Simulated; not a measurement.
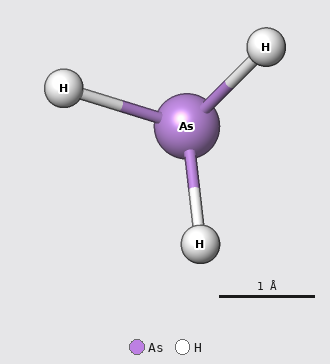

The starting structure (ball-and-stick view, seen on its broad side). Bond lengths as drawn: As–H 1.52 Å.

# Geometry relaxation of AsH₃

- system: AsH₃
- method: RKS PBE0-D4/def2-TZVP

## The input
```yaml
crystal:
  periodic: [false, false, false]
  atoms:
    - {symbol: As, position_ang: [0.111401, -0.130132, -2.543832]}
    - {symbol: H, position_ang: [0.869609, -0.869623, -1.450694]}
    - {symbol: H, position_ang: [0.299569, 1.208289, -1.843974]}
    - {symbol: H, position_ang: [-1.224355, -0.363980, -1.852511]}
basis:
  gaussian: {orbitals: def2-TZVP}
hamiltonian: {xc: pbe0, dispersion: d4}
relax: {f_tol: 0.005, max_steps: 200}
```

Machine: 4 threads of Arm Neoverse V2, 23 GiB of memory available, shared host.

Launched with:
```bash
dft run in.yaml --threads 4 --pin off --events-out ev --progress --plain --max-ram 9574MiB
```

## The program's output
```
Functional definition: PBE0
  name "PBE0"
  cite "Adamo & Barone, J. Chem. Phys. 110, 6158 (1999) doi:10.1063/1.478522"
  cite "Perdew, Burke & Ernzerhof, Phys. Rev. Lett. 77, 3865 (1996) doi:10.1103/PhysRevLett.77.3865"
  parent pbe
  parameter a = 0.25
  parameter kappa = 0.804
  parameter beta = 0.06672455060314922
  exchange = (1 - a)*pbe_x(kappa = kappa, mu = beta*pi^2/3) + a*exact_x
  correlation = pbe_c(beta = beta)
555 factors; their error is unknown
mean field evaluation 1: about -60881.9003 eV, gradient 1.1e1 eV
mean field evaluation 2: about -60882.0538 eV, gradient 6.0e0 eV
mean field evaluation 4: about -60882.0955 eV, gradient 3.2e-1 eV
mean field evaluation 8: about -60882.3440 eV, gradient 1.4e-2 eV
mean field -60882.34396119 eV, -2237.3848730389 hartree, gradient 5.8e-6 eV, S^2 0.000000; 0 other end points of the search recorded, 0 dependent functions left out
the calculation of the forces begins
reference -60882.34398272 eV, -2237.3848738301 hartree; 18, 18 occupied and 48, 48 virtual orbitals, 555 factors
relax step   1: F+E_penalty+E_count = -60882.37104139 eV  Δ(F+E_penalty+E_count) = +0.000e0 eV  max|allowed force component| = 9.847e-3 eV/Å  Δτ_max = 0.0000 Å  (22 SCF iters, accepted)
these checks for a lower state are left out or cut short: starts, cluster_reference, orbital_swaps, neighbouring_geometries, increment
555 factors; their error is unknown
mean field evaluation 16: about -60882.0957 eV, gradient 1.2e-4 eV
mean field -60882.34396686 eV, -2237.3848732471 hartree, gradient 7.8e-6 eV, S^2 0.000000; 0 other end points of the search recorded, 0 dependent functions left out
the calculation of the forces begins
reference -60882.34398839 eV, -2237.3848740382 hartree; 18, 18 occupied and 48, 48 virtual orbitals, 555 factors
relax step   2: F+E_penalty+E_count = -60882.37104890 eV  Δ(F+E_penalty+E_count) = -7.502e-6 eV  max|allowed force component| = 5.568e-3 eV/Å  Δτ_max = 0.0021 Å  (28 SCF iters, accepted)
these checks for a lower state are left out or cut short: starts, cluster_reference, orbital_swaps, neighbouring_geometries, increment
555 factors; their error is unknown
mean field -60882.34397169 eV, -2237.3848734246 hartree, gradient 7.8e-6 eV, S^2 0.000000; 0 other end points of the search recorded, 0 dependent functions left out
the calculation of the forces begins
reference -60882.34399322 eV, -2237.3848742157 hartree; 18, 18 occupied and 48, 48 virtual orbitals, 555 factors
relax step   3: F+E_penalty+E_count = -60882.37105303 eV  Δ(F+E_penalty+E_count) = -4.135e-6 eV  max|allowed force component| = 1.431e-3 eV/Å  Δτ_max = 0.0008 Å  (28 SCF iters, accepted)
555 factors; their error is unknown
mean field evaluation 32: about -60882.3440 eV, gradient 6.3e-5 eV
```

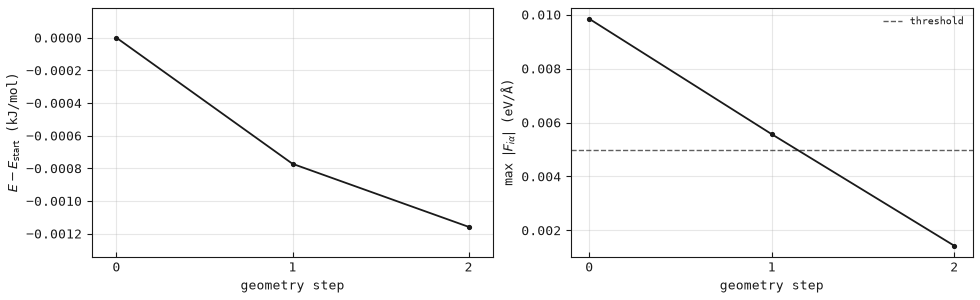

Progress of the relaxation, step by step (the first geometry is step 0 here and step 1 in the log). No atom moves by more than 0.005 Å after the best rigid fit. Over 2 geometry steps the energy falls by next to nothing (0.0 kJ/mol). Largest force component: 0.0098 eV/Å at the start, 0.0014 eV/Å at the end.

```
mean field -60882.34397169 eV, -2237.3848734246 hartree, gradient 7.8e-6 eV, S^2 0.000000; 1 other end points of the search recorded, 0 dependent functions left out
the calculation of the forces begins
reference -60882.34399322 eV, -2237.3848742157 hartree; 18, 18 occupied and 48, 48 virtual orbitals, 555 factors
Total energy: -60882.37107456 eV, -2237.3858694367 hartree
Atom 0 at     0.111393    -0.129879    -2.544331 Å, force    -0.000329     0.000104     0.001431 eV/Å
Atom 1 at     0.868449    -0.869056    -1.450671 Å, force    -0.000237     0.000256    -0.000573 eV/Å
Atom 2 at     0.299728     1.207835    -1.843867 Å, force    -0.000035    -0.000451    -0.000380 eV/Å
Atom 3 at    -1.223346    -0.364346    -1.852141 Å, force     0.000601     0.000091    -0.000477 eV/Å
Dipole moment:    -0.010883     0.010181     0.069510 e Å
```

## Trajectory as extended XYZ (Å, eV, eV/Å), 3 frames, from step=1 to step=3
```
4
Properties=species:S:1:pos:R:3:forces:R:3 step=1 energy=-60882.37104
As    0.1114   -0.1301   -2.5438   -0.0023   0.0030   0.0046
H     0.8696   -0.8696   -1.4507   -0.0076   0.0048  -0.0025
H     0.2996    1.2083   -1.8440    0.0001  -0.0070  -0.0016
H    -1.2244   -0.3640   -1.8525    0.0098  -0.0008  -0.0005
4
Properties=species:S:1:pos:R:3:forces:R:3 step=2 energy=-60882.37105
As    0.1114   -0.1297   -2.5448   -0.0006  -0.0013   0.0056
H     0.8677   -0.8688   -1.4506    0.0031  -0.0009  -0.0019
H     0.2999    1.2077   -1.8438   -0.0009   0.0003  -0.0011
H    -1.2228   -0.3647   -1.8519   -0.0016   0.0019  -0.0025
4
Properties=species:S:1:pos:R:3:forces:R:3 step=3 energy=-60882.37105
As    0.1114   -0.1299   -2.5443   -0.0003   0.0001   0.0014
H     0.8684   -0.8691   -1.4507   -0.0002   0.0003  -0.0006
H     0.2997    1.2078   -1.8439    0.0000  -0.0005  -0.0004
H    -1.2233   -0.3643   -1.8521    0.0006   0.0001  -0.0005
```

## Key numbers

```tsv
quantity	value
outcome	converged
total energy	−60882.3711 eV
mean-field energy	−60882.3440 eV
dispersion energy	−0.0271 eV
SCF solution under orbital rotations	stable
largest force (length of the vector) at the end	0.001 eV/Å
dipole moment	0.34 D
wall time	1.2 s (CPU time 4 s)
peak memory	0.47 GiB
```
